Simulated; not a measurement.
# H_i (antibonding, by N) (0) in a 72-atom cell of AlGaN2 (P3m1), part 2 of 2

One charge state (0) of a hydrogen interstitial in AlGaN2 (P3m1), run in a cell of 72 host atoms with 1 H put in.

Plane-wave PAW DFT, PBEsol; relaxation and single points of a defect supercell.

So far: Set-up; Relaxing the atoms, PBEsol.

### 3. Single point on the relaxed structure

Level of this step: plane-wave PAW DFT, PBEsol; single point of a neutral defect supercell on the structure relaxed with PBEsol.

The relaxed structure is kept and the sampling changed to a 2×2×2 shifted mesh. This run also reports how far each state near the gap is spread, and the spin density at the nuclei.

The sampling is now a 2×2×2 shifted mesh.

q0_M1.point/input.yaml reads:

```yaml
crystal:
  checkpoint: "../q0_M1.relax.run"
  host: checkpoint
basis:
  ecutwfc: 420
  xc_grid: 2
hamiltonian:
  xc: pbesol
kpoints:
  mp_grid: { grid: [2, 2, 2], shift: [0.5, 0.5, 0.5] }
magnetization:
  spin_polarized: true
  initial_magnetization: 1
  spin_locking: { lock_magnetization: hard }
scf:
  occupations: { method: fermi_dirac, width: 0.01 }
  max_iter: 100
output:
  forces: true
  eigenvalues: true
  charged_corrections:
    epsilon: [5.11, 5.11, 5.28]
    static_epsilon: [9.11, 9.11, 10.27]
    defect_position: [0.49546, 0.50454, 0.586336]
  eigenstates: { localisation: true }
  populations: true
  efg: {}
checkpoint:
  read: "../q0_M1.relax.run"
  write: "../q0_M1.point.run"
  compress: false
  write_wavefunctions: false
  write_every: 100000
```

Command:

```
$ dft run input.yaml --threads 4 --pin off --max-ram 7536MiB --backend cpu --events-out ev --progress --plain --runs-dir out
```

Numbers of over 12 decimals in the logs are rounded to 6 here.

Output:

```text
[...]
crystal.checkpoint: the structure is that of <dir>, a `relax` run, at its step 16: its result, under pbesol at a charge of 0 e; 73 atoms read, 0 with a starting moment; crystal.structure_sha256 for this input is
[...]
Crystal: 73 atoms, lattice volume = 786.622 Å³
Basis set: ecut = 420 eV, 15335 PW (Γ), exchange–correlation on 128×128×144 points (8 copies of the dense FFT grid, shifted against one another)
Bands: 308, of which v1, the nominal top of the filled ones, is band 235 counted from 1 (234 counted from 0)
Symmetry: 1 space group operations
[...]
k-points: 4 of 8 (time reversal used)
[...]
Starting moments: Σ|m| = 1 μB on 73 of 73 sites; this step starts from the density that it was given
[...]
SCF iter   8: F=-90530.803648 eV  HF=-90530.803648 eV  |F-HF|=2.56e-9  |Δ(HF+E_count)|=   1.50e-8  Δρ=6.24e-7 (↑6.24e-7 ↓6.16e-7)  dr2=9.26e-9  dr2_m=5.12e-11  M=1.000 μB ∫|m|=1.067 μB  ethr=2.13e-11  ⟨swp⟩=3.0  Hψ=6224  notcnv=0
SCF 1 converged in 8 iterations: F = -90530.803648 eV  dr2 = 9.26e-9
[...]
SCF converged after 8 iterations
Stability checked in part: among states of this total moment the steps that led to this state did not find it unstable. No probe was made; neither looks for a lower state of another moment (fixed_total_moment; see scf.lower_state_search)
Magnetization: 1.0000 μB (235.0000 up, 234.0000 down)
Absolute magnetization: 1.0701 μB (∫|ρ↑−ρ↓|, with the PAW one-centre terms)
[...]
Per-site moments (μB) at R_I (Å): [(1.2442977305258346e-5, 0.782349), (0.00016136, 0.797195), (0.00321804, 0.784996), [... 70 left out ...]
Free energy (F): -90530.803648 eV
[...]
Internal energy: -90530.803648 eV  (E = F + TS)
E sigma→0 (E₀):  -90530.803648 eV
Fermi energy:    9.735478 (↑ 10.633614, ↓ 9.315634) eV
[...]
--- Forces (eV/Å), atoms counted from 1 ---
  atom   1  Al     0.02270821    -0.01234195     0.01279175
  atom   2  Ga     0.00586078    -0.00481153     0.00833009
  [... 12 atoms left out ...]
  atom  15  N     -0.02298012     0.04106720    -0.01534802
  [... 17 atoms left out ...]
  atom  33  Al     0.02235830    -0.02229047     0.00662109
  [... 4 atoms left out ...]
  atom  38  Ga     0.01011525    -0.00484240     0.01836435
  atom  39  N     -0.05309806     0.02554517    -0.03296242
  atom  40  N      0.00945362     0.00952445    -0.00472120
  atom  41  Al     0.03010657    -0.01714928     0.00910044
  [... 5 atoms left out ...]
  atom  47  N     -0.04584883     0.00126899    -0.01760330
  [... 17 atoms left out ...]
  atom  65  Al     0.02912279    -0.00424879     0.00760172
  [... 6 atoms left out ...]
  atom  72  N     -0.00304875    -0.01629780    -0.00441064
  atom  73  H      0.00580870    -0.00370606    -0.01016925
  max |Σ_I F_I| component: 1.16e-4 eV/Å
--- PAW observables at the nuclei: V_zz in 10²¹ V/m², potentials from the cell's mean, atoms counted from 1 ---
  [... 28 lines on atoms farther from the defect left out ...]
  atom  15  N  V_zz =    +1.736626   η = 0.0821   by run symmetry: allowed
            electrostatic potential = -517.096666 V   contact ρ = 1403.443397 e/Å³   contact ρ_s (e/Å³): all electrons +0.281542, valence +0.356112
  [... 34 lines on atoms farther from the defect left out ...]
  atom  33  Al V_zz =    +0.287922   η = 0.2278   by run symmetry: allowed
[...]
atom  38  Ga V_zz =    +1.911980   η = 0.4262   by run symmetry: allowed
[...]
atom  39  N  V_zz =    +1.731028   η = 0.0711   by run symmetry: allowed
[...]
atom  40  N  V_zz =    -1.429856   η = 0.1322   by run symmetry: allowed
[...]
atom  41  Al V_zz =    +0.297425   η = 0.6551   by run symmetry: allowed
[...]
atom  47  N  V_zz =    +1.735936   η = 0.0824   by run symmetry: allowed
[...]
atom  65  Al V_zz =    +0.286215   η = 0.2075   by run symmetry: allowed
[...]
atom  72  N  V_zz =    -1.430651   η = 0.1318   by run symmetry: allowed
[...]
atom  73  H  V_zz =    -0.152224   η = 0.0066   by run symmetry: allowed
[...]
--- Band table (eV; the first three rows and the last of 8) ---
[...]
[... further k-points left out ...]
--- Löwdin populations: 73 sites ---
  site symbol       q [e]    m [muB]
     0     Al      1.9098     0.0000
     1     Ga     12.2698     0.0004
  [... 12 atoms left out ...]
    14      N      5.9143     0.0704
  [... 17 atoms left out ...]
    32     Al      1.9157    -0.0030
  [... 4 atoms left out ...]
    37     Ga     12.2992     0.0020
    38      N      5.9146     0.0693
    39      N      5.7874     0.0556
    40     Al      1.9158    -0.0030
  [... 5 atoms left out ...]
    46      N      5.9143     0.0704
  [... 17 atoms left out ...]
    64     Al      1.9157    -0.0030
  [... 6 atoms left out ...]
    71      N      5.7874     0.0556
    72      H      0.9495     0.5078
  spilling = 0.003885 (of n_electrons = 469.000000)
```

Elapsed: 2.5 min, on 4 threads of Arm Neoverse V2, shared host; peak memory 4.9 GiB; 9.5 min of CPU time.

Under PBEsol at a 2×2×2 shifted mesh the largest force component on this structure is 0.05 eV/Å.

States next to the filling edge at the first k-point, on the run's own zero (eigenstates.tsv). The participation number counts the atoms that a state is spread over, of 73; bands count from 0.

```tsv
spin	band	energy (eV)	occupation	participation	largest share on	share
down	228	7.851	1.00	46.7	N16	0.03
down	229	7.927	1.00	31.3	N20	0.05
down	230	7.951	1.00	47.1	N60	0.03
down	231	7.974	1.00	45.6	N52	0.03
down	232	8.080	1.00	46.9	N48	0.03
down	233	8.196	1.00	40.5	N40	0.04
down	234	10.390	0.00	5.1	H73	0.42
down	235	12.664	0.00	63.9	N56	0.02
down	236	12.972	0.00	68.6	Al57	0.02
down	237	13.126	0.00	70.2	Al65	0.02
down	238	13.354	0.00	57.5	N24	0.03
up	229	7.912	1.00	31.6	N36	0.05
up	230	7.934	1.00	47.1	N28	0.03
up	231	7.958	1.00	45.5	N44	0.04
up	232	8.064	1.00	46.7	N8	0.03
up	233	8.180	1.00	40.7	N56	0.04
up	234	9.192	1.00	6.4	H73	0.36
up	235	12.647	0.00	63.9	N56	0.02
up	236	12.959	0.00	68.7	Al57	0.02
up	237	13.112	0.00	70.2	Al65	0.02
up	238	13.346	0.00	57.7	N60	0.03
up	239	13.397	0.00	57.1	N36	0.03
```

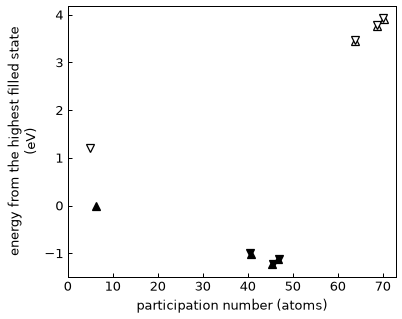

States next to the filling edge at the first k-point: energy against spread. Filled marks are occupied, open marks empty; triangles up and down are the spins.

Under PBEsol at the first k-point of a 2×2×2 shifted mesh, the highest filled state is spin up, spread over 6 of 73 atoms, and the lowest empty one, 1.20 eV above it, is spin down, spread over 5 of 73 atoms.

Valence electrons by atom (Löwdin), nearest atoms first, with the excess over far atoms of the same element, which can also hold differences between inequivalent host sites (the log counts sites from 0):

```tsv
atom	distance from the centre (Å)	electrons	excess
N39	1.07	5.915	0.055
H73	1.15	0.950	-
Al33	1.81	1.916	0.006
Al65	1.82	1.916	0.006
Ga38	1.92	12.299	0.030
N15	2.38	5.914	0.055
N47	2.38	5.914	0.055
Al41	2.79	1.916	0.006
```

The largest moments in the atoms' spheres: H73 0.44, N47 0.06, N15 0.06, N39 0.06, N48 0.04, N40 0.04 μB.

Contact couplings A = (2/3) μ0 ge μB gN μN ρs / (2S h), for each element's most abundant magnetic isotope:

```tsv
atom	isotope	distance from the centre (Å)	contact spin density (e/Å³)	A (MHz)
H73	1H	1.15	1.55	1029.2
Ga38	69Ga	1.92	-0.316	-50.4
Ga46	69Ga	2.86	-0.309	-49.3
Ga14	69Ga	2.85	-0.309	-49.3
Al49	27Al	4.22	0.146	25.2
Al9	27Al	4.21	0.146	25.2
Al57	27Al	2.96	0.141	24.4
N47	14N	2.38	0.282	13.5
N15	14N	2.38	0.282	13.5
N39	14N	1.07	0.274	13.1
```

### 4. Summary of results

| Property | Result |
| --- | --- |
| charge | 0 |
| total moment | 1.00 μB, locked in the input |
| energy gained in the first finished relaxation of this state as set up | 3.39 eV, from the start as set up |
| largest displacement from the places given at the start | 1.15 Å |
| neighbours of H73 | Ga 1.99, Ga 1.99, Ga 2.00, N 2.16, N 2.16, N 2.17 Å |
| highest filled state at the first k-point | spin up, spread over 6 of 73 atoms |
| lowest empty state at the first k-point | 1.20 eV above it, spin down, spread over 5 of 73 atoms |
| largest moment in an atom's sphere | 0.44 μB on H73 |
| largest contact hyperfine coupling | 1029 MHz (1H, H73) |

What this shows: At charge 0 the cell relaxes by 3.39 eV from its start (a figure that depends in part on that start) in its first finished relaxation; after the last one (PBEsol) atoms stand up to 1.15 Å from the places given at the start; at the first k-point the highest filled state is spread over 6 of 73 atoms and the lowest empty one lies 1.20 eV above it. place-levels (PBEsol) holds charge 0 at 1 μB, and puts (+1/0) at 2.80 eV (no change of the lowest state) and (0/−1) at 1.76 eV (no change of the lowest state) above the valence top, with a gap of 2.82 eV. The energy fell by 3.388 eV from the randomly displaced start; against the sites as typed, H73 ends farthest off, by 1.15 Å, once the mean shift is taken out. H73 ends 1.15 Å from where it was put, so the defect's name tells the start alone. Limits: PBEsol makes the gap too small and tends to spread out bound carriers.

[Logs are printed without paths, hosts, clocks, repeated set-up lines and the standing remarks that a program may print on its own settings, such as how far it seeks lower states.]

[Hosts, paths, dates, database ids (printed as entryN), source tags and the programs' standing remarks are cut or masked in the printed files.]

[A defect's name tells the site on which it was built; relaxed atoms can leave that site.]

[For some hosts the program warned that the k-mesh of the response run may be too coarse for force constants and the static dielectric constant; such warnings are not shown here.]
